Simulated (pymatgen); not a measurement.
# SiO₂: X-ray and neutron lines compared

SiO₂ (space group P6₃22, No. 182), a = 5.069 Å and c = 8.558 Å (computed by DFT). Both patterns were computed from this one structure by kinematic theory, for Cu Kα radiation (1.5418 Å) and neutrons of 1 Å (nuclear scattering alone). The axis d doesn’t depend on the wavelength, so lines of the same planes stand at the same place.

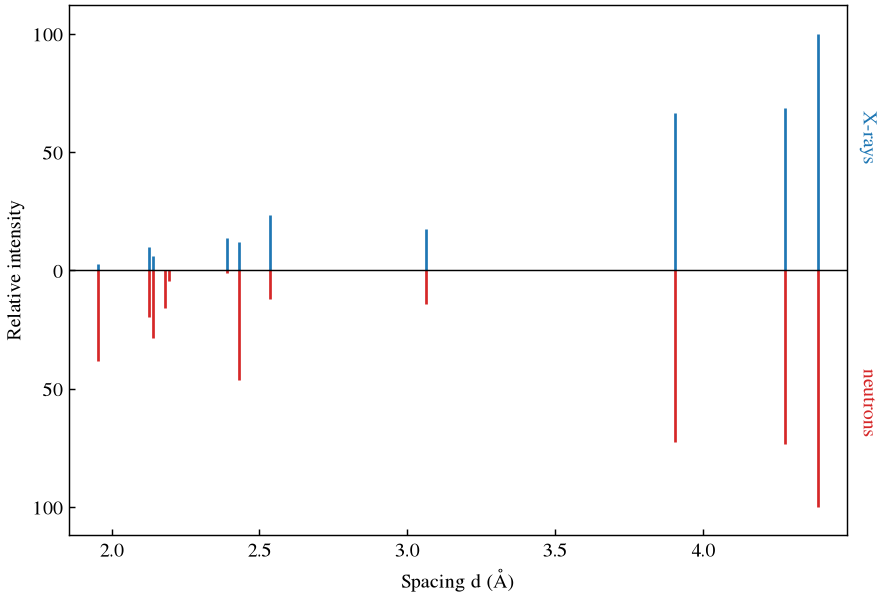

(100), at d = 4.390 Å, is the strongest line with both in the range shown. (202) goes from 2 % with X-rays to 38 % with neutrons. X-rays scatter from electrons, so Si with 14 of them outweighs O with 8, and the atoms' scattering falls off towards small d. Neutrons scatter from nuclei, without such a fall-off, and with scattering lengths that have nothing to do with the number of electrons: 4.1 fm for Si and 5.8 fm for O. The X-ray pattern was computed with B factors of 0.6 to 0.9 Å², the neutron pattern with B factors of 1.3 to 1.6 Å². Both patterns are scaled to their strongest line in the range shown; lines under about 1 % are missing. This is not the usual form of SiO₂, which has the space group P3₁21.

Wall times of the underlying runs (pymatgen, SiO2), all on 1 thread of Arm Neoverse N1, shared host:

| run | wall time |
| --- | --- |
| X-ray powder pattern | 3.1 s |
| neutron powder pattern | 2.3 s |
